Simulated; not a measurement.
# Vibrational modes of NbAs

NbAs in the tetragonal space group I4₁md, with a = 3.418 Å and c = 11.529 Å. Drawn are two of the zone-centre modes. The arrows give direction and relative size of each atom's displacement. Modes computed with LDA by linear response, at the computed lattice constants.

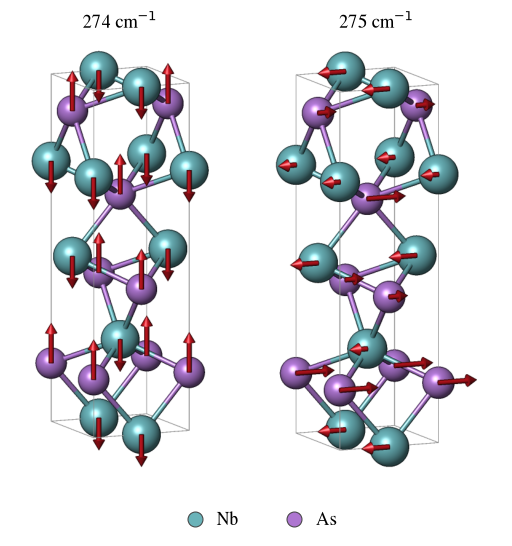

The mode at 274 cm⁻¹: As has 55 % of the kinetic energy. The mode at 275 cm⁻¹ is twofold, so the motion can also point elsewhere; in it As has 57 % of the kinetic energy.

Cost of the run (DFPT phonons, LDA, NbAs, 4 atoms, k-mesh 16×16×16, cutoff 420 eV): 12 s of wall time on 1 × NVIDIA GB200 with 16 threads of Arm Neoverse V2, shared host.
